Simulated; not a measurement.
# V_Zn (−1) in a 72-atom cell of ZnS (F-43m)

How does the lattice of ZnS (F-43m) respond to V_Zn at charge −1, and which states lie at the filling edge? The model is a cell of 72 host atoms with 1 Zn taken out.

Method: plane-wave PAW DFT, PBEsol; relaxation and single points of a defect supercell at fixed charge in a uniform background.

## (1) Starting point

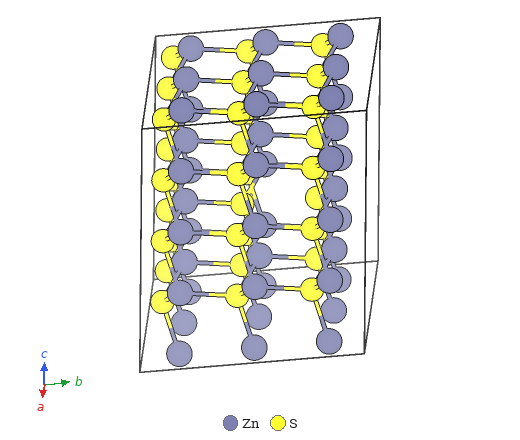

The cell as given, slightly off an axis (zinc blue, sulfur yellow). Some periodic images of atoms are drawn too.

The cell holds 71 atoms: 35 Zn and 36 S. Cell: a = 11.363 Å, b = 11.363 Å, c = 15.150 Å, α = 60.0°, β = 60.0°, γ = 60.0°. It derives from ZnS (space group F-43m). Nearest the centre at fractional (0.333, 0.667, 0.500): S36 at 2.32 Å, S14 at 2.32 Å, S12 at 2.32 Å, S20 at 2.32 Å, Zn21 at 3.79 Å, Zn29 at 3.79 Å, Zn5 at 3.79 Å, Zn23 at 3.79 Å. The cell carries charge −1.

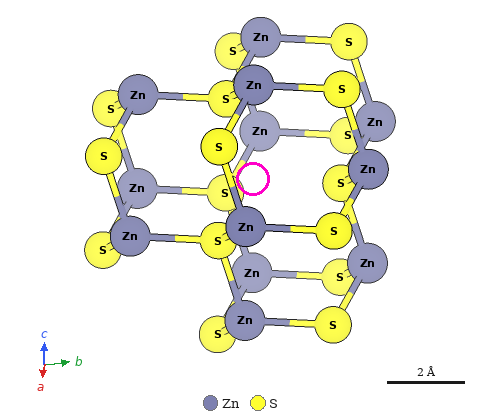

The atoms within 5 Å of the centre. A ring marks the centre wherever it is empty.

As a file:

```xyz
71
Lattice="0.0000 8.0345 8.0345 8.0345 0.0000 8.0345 10.7127 10.7127 0.0000" Properties=species:S:1:pos:R:3 pbc="T T T"
Zn    0.0000    0.0000    0.0000
S     4.0173    4.0173    4.0173
Zn    2.6782    2.6782    0.0000
S     6.6954    6.6954    4.0173
Zn    5.3564    5.3564    0.0000
S     9.3736    9.3736    4.0173
Zn    8.0345    8.0345    0.0000
S    12.0518   12.0518    4.0173
Zn    2.6781    0.0000    2.6781
S     6.6954    4.0173    6.6954
Zn    5.3563    2.6782    2.6781
S     9.3736    6.6954    6.6954
Zn    8.0345    5.3564    2.6781
S    12.0518    9.3736    6.6954
Zn   10.7127    8.0345    2.6781
S    14.7299   12.0518    6.6954
Zn    5.3564    0.0000    5.3564
S     9.3736    4.0173    9.3736
Zn    8.0346    2.6782    5.3564
S    12.0518    6.6954    9.3736
Zn   10.7127    5.3564    5.3564
S    14.7300    9.3736    9.3736
Zn   13.3909    8.0345    5.3564
S    17.4082   12.0518    9.3736
Zn    0.0000    2.6781    2.6781
S     4.0173    6.6954    6.6954
Zn    2.6782    5.3563    2.6781
S     6.6954    9.3736    6.6954
Zn    5.3564    8.0345    2.6781
S     9.3736   12.0518    6.6954
Zn    8.0345   10.7127    2.6781
S    12.0518   14.7299    6.6954
Zn    2.6781    2.6781    5.3563
S     6.6954    6.6954    9.3736
Zn    5.3563    5.3563    5.3563
S     9.3736    9.3736    9.3736
Zn    8.0345    8.0345    5.3563
S    12.0518   12.0518    9.3736
Zn   10.7127   10.7127    5.3563
S    14.7299   14.7299    9.3736
Zn    5.3564    2.6781    8.0345
S     9.3736    6.6954   12.0518
Zn    8.0346    5.3563    8.0345
S    12.0518    9.3736   12.0518
S    14.7300   12.0518   12.0518
Zn   13.3909   10.7127    8.0345
S    17.4082   14.7299   12.0518
Zn    0.0000    5.3564    5.3564
S     4.0173    9.3736    9.3736
Zn    2.6782    8.0346    5.3564
S     6.6954   12.0518    9.3736
Zn    5.3564   10.7127    5.3564
S     9.3736   14.7300    9.3736
Zn    8.0345   13.3909    5.3564
S    12.0518   17.4082    9.3736
Zn    2.6781    5.3564    8.0345
S     6.6954    9.3736   12.0518
Zn    5.3563    8.0346    8.0345
S     9.3736   12.0518   12.0518
Zn    8.0345   10.7127    8.0345
S    12.0518   14.7300   12.0518
Zn   10.7127   13.3909    8.0345
S    14.7299   17.4082   12.0518
Zn    5.3564    5.3564   10.7128
S     9.3736    9.3736   14.7300
Zn    8.0346    8.0346   10.7128
S    12.0518   12.0518   14.7300
Zn   10.7127   10.7127   10.7128
S    14.7300   14.7300   14.7300
Zn   13.3909   13.3909   10.7128
S    17.4082   17.4082   14.7300
```

Known beforehand: the electronic dielectric constant, 6.08, and the static one, 8.98, computed on the host (DFPT, PBEsol).

The cell's shortest repeat is 11.4 Å.

Spin is on, and the cell's moment is fixed at 1 μB.

## (2) Relaxation, PBEsol

Random displacements of about 0.04 Å break the site symmetry at the start, so that the relaxation can reach a distorted minimum if there is one. Forces are taken at one point at (¼, ¼, ¼). The cell holds 1 electron more than the neutral one, with a uniform background that keeps it neutral on the whole. The electron count is odd, so at least one spin is unpaired; this run locks the moment at 1 μB.

Input file qm1_M1.relax/input.yaml:

```yaml
crystal:
  lattice:
    - [0.0, 2.67817585, 2.67817585]
    - [2.67817585, 0.0, 2.67817585]
    - [2.67817585, 2.67817585, 0.0]
  atoms:
    - { symbol: Zn, position: [0.0, 0.0, 0.0] }
    - { symbol: S, position: [0.75, 0.75, 0.75] }
  supercell: [3, 3, 4]
  defects: [{ vacancy: 44 }]
total_charge: -1
basis:
  ecutwfc: 420
  xc_grid: 2
hamiltonian:
  xc: pbesol
  pseudopotentials: { kind: paw, paw: { folder: soft_1 }, xc_functional: pbe }
kpoints:
  mp_grid: { grid: [1, 1, 1], shift: [0.25, 0.25, 0.25] }
magnetization:
  spin_polarized: true
  initial_magnetization: 1
  spin_locking: { lock_magnetization: hard }
scf:
  occupations: { method: fixed }
  max_iter: 80
output:
  forces: true
  charged_corrections:
    epsilon: 6.08
    static_epsilon: 8.98
    defect_position: [0.333333, 0.666667, 0.5]
relax:
  f_tol: 0.015
  max_steps: 60
  random_displacement: { amplitude: 0.04, seed: 4178 }
checkpoint:
  write: "../qm1_M1.relax.run"
  compress: false
  write_wavefunctions: true
  write_every: 100000
```

The run is started by

```bash
> dft run input.yaml --threads 32 --pin off --max-ram 84787MiB --backend cuda --events-out ev --progress --plain --runs-dir out --max-vram 78GiB
```

Numbers of over 12 decimals in the logs are rounded to 6 here.

Output:

```text
[... repeated set-up lines and file paths are left out, and long positions are rounded to six places ...]
Engine: dft, aarch64-unknown-linux-gnu
Pseudopotentials: kind: paw
Pseudopotential: Zn, paw, valence charge 12, recommended cutoff 420 eV (normal), soft_1/Zn.paw
Pseudopotential: S, paw, valence charge 6, recommended cutoff 420 eV (normal), soft_1/S.paw
Functional definition: PBEsol
  exchange = pbesol_x
  correlation = pbesol_c
[...]
Crystal: 71 atoms, lattice volume = 1383.088 Å³
Basis set: ecut = 420 eV, 26995 PW (Γ), exchange–correlation on 160×160×216 points (8 copies of the dense FFT grid, shifted against one another)
Bands: 390, of which v1, the nominal top of the filled ones, is band 319 counted from 1 (318 counted from 0)
Symmetry: 1 space group operations
k-points: 1
Non-local potential: Zn, projectors of the file, l = 0: 2, l = 1: 2, l = 2: 3, l = 3: 1
Non-local potential: S, projectors of the file, l = 0: 2, l = 1: 2, l = 2: 1
PAW form: soft (Blöchl's): semilocal exchange-correlation on the pseudo side does not see the compensation charge
PAW frozen core: Zn, regenerated for the run's functional, and the local potential with it (the file was generated under x = pbe(κ = 0.804, μ = 0.219515), c = pbe(β = 0.066725))
PAW frozen core: S, regenerated for the run's functional, and the local potential with it (the file was generated under x = pbe(κ = 0.804, μ = 0.219515), c = pbe(β = 0.066725))
PAW one-centre angular grid: Zn, 590 points (default); XC on 64 Gauss nodes
PAW one-centre angular grid: S, 110 points (default); XC on 64 Gauss nodes
Initial density: superposition of atomic densities (chi_scale 0.1, normalization cell, long waves kept (reshape's long-wave potential 0.17 eV rms))
Starting moments: Σ|m| = 1 μB on 71 of 71 sites
Initial wavefunctions: pseudopotential atomic-orbital guess
[...]
Functional: x = pbesol(κ = 0.804, μ = 0.123457), c = pbesol(β = 0.046)
iter 1 solved again at ethr=1.59e-3 eV; its pass at ethr=3.10e-3 eV (dr2=1.01e1 eV) is discarded
SCF iter   1: F=—  HF=-146737.435154 eV  |Δ(HF+E_count)|=         —  Δρ=1.74e-2 (↑1.65e-2 ↓1.74e-2)  dr2=1.01e1  dr2_m=6.28e-2  M=1.000 μB ∫|m|=1.031 μB  Hψ=3876
preconditioner: auto → Resta (q_TF=auto, 2.398 Å⁻¹)  ε∞=6.3  [insulator: Δε(μ)=0.071 eV  Ē_g=10.981 eV  n_scr=334 (ndim 8)  ℏωp=25.2 eV  f_vac=0.002  ε∞_Penn≈6.3]
spin=Collinear: Resta preconditioning applied to the charge; magnetization (m = ρ↑ − ρ↓) channel mixes plain (no charge-response kernel on spin).
SCF iter   2: F=—  HF=-146736.024806 eV  |Δ(HF+E_count)|=    1.41e0  Δρ=1.14e-2 (↑1.10e-2 ↓1.14e-2)  dr2=4.89e0  dr2_m=2.66e-2  M=1.000 μB ∫|m|=1.039 μB  Hψ=651
[...]
SCF iter  20: F=-146734.983602 eV  HF=-146734.983602 eV  |Δ(HF+E_count)|=   3.79e-8  Δρ=4.89e-7 (↑3.68e-7 ↓4.89e-7)  dr2=1.20e-8  dr2_m=5.89e-10  M=1.000 μB ∫|m|=1.090 μB  Hψ=1360
SCF 1 converged in 20 iterations: F = -146734.983602 eV  dr2 = 1.20e-8
  greatest PAW one-centre occupation: 0.984 electrons in one spin orbital (limit 2), on the Zn atom at site 26 (counted from 0), in its partial waves of l = 2
relax step   1: F+E_penalty+E_count = -146734.98360201 eV  Δ(F+E_penalty+E_count) = +0.000e0 eV  max|allowed force component| = 7.977e-1 eV/Å  Δτ_max = 0.0000 Å  (20 SCF iters, dr2 threshold 5.63e-6 eV, accepted)
[...]
Starting moments: Σ|m| = 1 μB on 71 of 71 sites; this step starts from the density that it was given
[...]
iter 1 solved again at ethr=1.17e-5 eV; its pass at ethr=3.10e-3 eV (dr2=7.43e-2 eV) is discarded
SCF iter   1: F=—  HF=-146735.457573 eV  |Δ(HF+E_count)|=         —  Δρ=1.55e-3 (↑1.46e-3 ↓1.55e-3)  dr2=7.89e-2  dr2_m=1.82e-3  M=1.000 μB ∫|m|=1.088 μB  Hψ=3476
SCF iter   2: F=—  HF=-146735.453932 eV  |Δ(HF+E_count)|=   3.64e-3  Δρ=2.79e-3 (↑1.08e-3 ↓2.79e-3)  dr2=3.34e-1  dr2_m=2.13e-2  M=1.000 μB ∫|m|=1.091 μB  Hψ=653  recentre
[...]
SCF 2 converged in 14 iterations: F = -146735.447906 eV  dr2 = 1.79e-6
[...]
SCF 3 converged in 12 iterations: F = -146735.582176 eV  dr2 = 1.95e-7
[...]
SCF 4 converged in 12 iterations: F = -146735.618432 eV  dr2 = 2.85e-7
[...]
SCF 5 converged in 8 iterations: F = -146735.546716 eV  dr2 = 2.64e-6
[...]
SCF 6 converged in 20 iterations: F = -146735.624624 eV  dr2 = 4.47e-10
[...]
SCF 7 converged in 15 iterations: F = -146735.628386 eV  dr2 = 8.13e-9
[...]
iter 1 solved again at ethr=1.36e-12 eV; its pass at ethr=3.10e-3 eV (dr2=8.66e-9 eV) is discarded
SCF iter   1: F=—  HF=-146735.628386 eV  |Δ(HF+E_count)|=         —  Δρ=4.88e-7 (↑1.24e-7 ↓4.88e-7)  dr2=9.24e-9  dr2_m=6.60e-10  M=1.000 μB ∫|m|=1.100 μB  Hψ=2613
[...]
SCF iter   2: F=—  HF=-146735.628386 eV  |Δ(HF+E_count)|=   1.63e-9  Δρ=2.09e-6 (↑7.84e-8 ↓2.09e-6)  dr2=1.52e-7  dr2_m=1.40e-8  M=1.000 μB ∫|m|=1.100 μB  Hψ=1360  recentre
SCF iter   3: F=-146735.628386 eV  HF=-146735.628386 eV  |Δ(HF+E_count)|=   1.69e-9  Δρ=8.50e-8 (↑8.43e-8 ↓8.50e-8)  dr2=5.92e-10  dr2_m=1.06e-11  M=1.000 μB ∫|m|=1.100 μB  Hψ=1725
SCF 8 converged in 3 iterations: F = -146735.628386 eV  dr2 = 5.92e-10
relax step   8: F+E_penalty+E_count = -146735.62838592 eV  Δ(F+E_penalty+E_count) = -6.170e-9 eV  max|allowed force component| = 6.781e-3 eV/Å  Δτ_max = 0.0000 Å  (3 SCF iters, accepted)
[...]
NSCF: frozen V_eff on 1 k-points
the band table was solved once a step of the walk had ended and its energy, with any forces and stress, was formed, with the checks that follow a solve (4362 applications of the Hamiltonian). They found nothing against the state; [...]
SCF converged after 3 iterations
Magnetization: 1.0000 μB (319.0000 up, 318.0000 down)
Absolute magnetization: 1.1009 μB (∫|ρ↑−ρ↓|, with the PAW one-centre terms)
Spin contamination: 0.0009 ħ² per cell (⟨S²⟩ above its minimum at these occupations)
Per-site moments (μB) at R_I (Å): [(0.000544449, 0.956162), (0.014746, 0.954469), (0.00103304, 0.953493), [... 6 left out ...]
Free energy (F): -146735.628386 eV
Harris-Foulkes:  -146735.628386 eV  (|F-HF|=2.91e-10)
Internal energy: -146735.628386 eV  (E = F + TS)
E sigma→0 (E₀):  -146735.628386 eV
Fermi energy:    5.944856 (↑ 5.910738, ↓ 5.944856) eV
--- Per-component energies (eV) ---
  E_band       = 143.419605
  E_kinetic    = 8998.285041
  E_local      = -79811.764102  (includes V_loc(G=0)·N_el)
  E_nonlocal   = 29985.219773
  E_hartree    = 30396.813730
  E_xc         = -5905.037837
  E_vxc        = -4790.154068  (∫ρ·V_xc dr)
  E_paw        = -86420.394623  (= ΣΔE_a)
  E_vpaw       = -15031.785090  (= ΣTr[D̂ρ^β])
  E_aug_tail   = -0.009054  (compensation charges beyond the density's cutoff)
  E_ewald      = -44008.878944
  E_core_change = 30.137632  (= ΣΔE_core)
  E_smearing   = -0.000000  (= −TS)
  E_closure    = 0.000000  (closes the sum)
  E_deformation_potential = -11.973813  (in the stress; not in F)
  Σ components = -146735.628386   (vs F -146735.628386, Δ=0.00e0)
--- Forces (eV/Å), atoms counted from 1 ---
  atom   1  Zn     0.00079417    -0.00015322    -0.00049520
  atom   2  S      0.00191610     0.00287840    -0.00008959
  [... 2 atoms left out ...]
  atom   5  Zn    -0.00009288     0.00083766    -0.00419386
  [... 1 atom left out ...]
  [... 65 more lines of this table ...]
  max |Σ_I F_I| component: 2.74e-6 eV/Å
--- Charged-cell corrections in eV (Makov–Payne, q = -1.000 e, ε = 8.980) ---
  F (periodic)     = -146735.628386  (uncorrected; the corrections below are reported, never added to it)
  E_corr1          = +0.204535  (monopole, q²α_M/2εL)
  F Makov-Payne    = -146735.423851  (F + E_corr1; no measured alignment; for a localised charge, not one spread in a band: unchecked)
  no potential alignment in this run, which stands beside a crystal: run the host's input off dft write-host-input, and read the two finished runs by dft place-levels (neither reads a slab, a wire or a sheet, whose cell leaves a vacuum)
--- Band table (eV) ---
  k-point 0 ↑: bands = ["-7.4476", "-7.0938", "-7.0238", "-6.9868", "-6.8903", "-6.8854", "-6.8004", "-6.7909", "-6.7184", "-6.6868", [... rest cut ...]
  k-point 0 ↓: bands = ["-7.4351", "-7.0803", "-7.0101", "-6.9691", "-6.8807", "-6.8767", "-6.7841", "-6.7729", "-6.7048", "-6.6719", [... rest cut ...]
--- Relaxed structure (8 steps of the walk, 7 accepted, 0 SCFs on fresh bases) ---
  F+E_penalty+E_count = -146735.62838592 eV   max|allowed force component| = 6.781e-3 eV/Å
  atoms:
    - { symbol: Zn, position: [0.000419, -0.000742, 0.000146] }
    - { symbol: S, position: [0.249677, 0.251010, 0.186932] }
    [... 2 atoms left out ...]
    - { symbol: Zn, position: [0.006330, -0.004336, 0.498907] }
    [... 1 atom left out ...]
  [... 65 more lines of this table ...]
```

Wall time 17 s (1 × NVIDIA GB200 with 32 threads of Arm Neoverse V2, shared host); peak memory 2.1 GiB.

Relaxation path:

| step | energy less that of the first step (eV) | largest force component (eV/Å) |
| --- | --- | --- |
| 1 | 0.0000 | 0.7977 |
| 2 | -0.4643 | 0.4561 |
| 3 | -0.5986 | 0.1935 |
| 4 | -0.6348 | 0.1312 |
| 5 | -0.5631 | 0.2892 |
| 6 | -0.6410 | 0.0697 |
| 7 | -0.6448 | 0.0068 |
| 8 | -0.6448 | 0.0068 |

Relaxation step 5 was tried and not accepted.

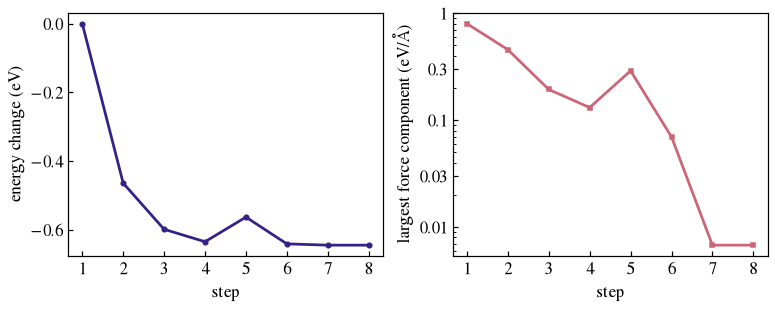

Energy and largest force along the relaxation.

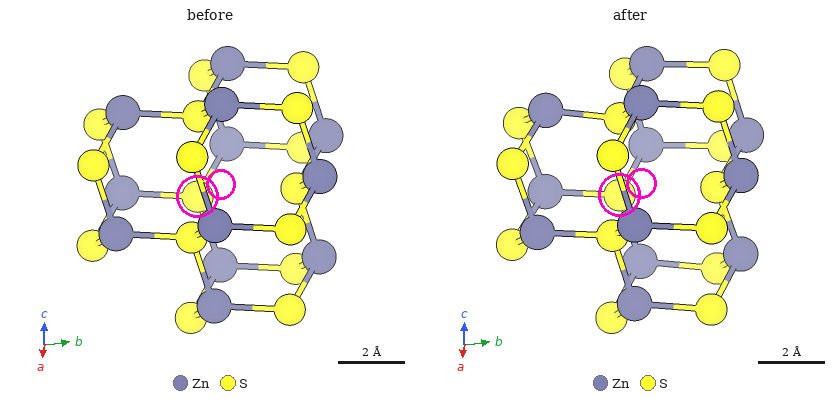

Before and after: the atoms that start within 5 Å of the centre. S12, which moves most, is ringed if it is among them. A ring with no atom in it marks the empty centre.

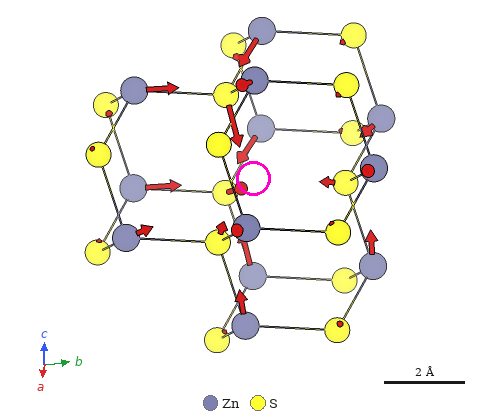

Displacements in the relaxation from the typed sites near the centre, exaggerated, the mean shift taken out; the longest in the cell stands for 0.15 Å. A ring marks the centre wherever it is empty.

The atoms that moved most (Å, from the sites as typed, ahead of the random displacement, the mean shift of all atoms taken out):

| atom | dx | dy | dz | length |
| --- | --- | --- | --- | --- |
| S12 | 0.078 | 0.082 | 0.093 | 0.146 |
| S14 | -0.078 | -0.059 | 0.083 | 0.129 |
| Zn21 | -0.073 | 0.062 | 0.054 | 0.110 |
| Zn23 | -0.074 | 0.059 | 0.055 | 0.109 |
| Zn43 | 0.066 | 0.051 | -0.066 | 0.106 |
| Zn37 | 0.069 | -0.062 | 0.051 | 0.106 |
| Zn39 | 0.064 | -0.054 | 0.048 | 0.097 |
| Zn46 | -0.057 | -0.049 | -0.058 | 0.095 |

The largest force component ends at 0.0068 eV/Å, within the tolerance of 0.015 eV/Å. The energy fell by 0.64 eV, counted from the randomly displaced start.

Neighbours of the ideal centre at the end:

| atom | distance (Å) |
| --- | --- |
| S12 | 2.173 |
| S14 | 2.191 |
| S20 | 2.270 |
| S36 | 2.282 |
| Zn23 | 3.693 |
| Zn21 | 3.703 |
| Zn37 | 3.705 |
| Zn43 | 3.706 |
| Zn46 | 3.713 |
| Zn39 | 3.717 |
| Zn66 | 3.722 |
| Zn5 | 3.727 |
| Zn29 | 3.732 |
| Zn27 | 3.738 |
| Zn60 | 3.739 |
| Zn68 | 3.747 |

(Continued in part 2 of 2.)

[Logs are printed without paths, hosts, clocks, repeated set-up lines and the standing remarks that a program may print on its own settings, such as how far it seeks lower states.]

[Hosts, paths, dates, database ids (printed as entryN), source tags and the programs' standing remarks are cut or masked in the printed files.]

[A defect's name tells the site on which it was built; relaxed atoms can leave that site.]

[For some hosts the program warned that the k-mesh of the response run may be too coarse for force constants and the static dielectric constant; such warnings are not shown here.]
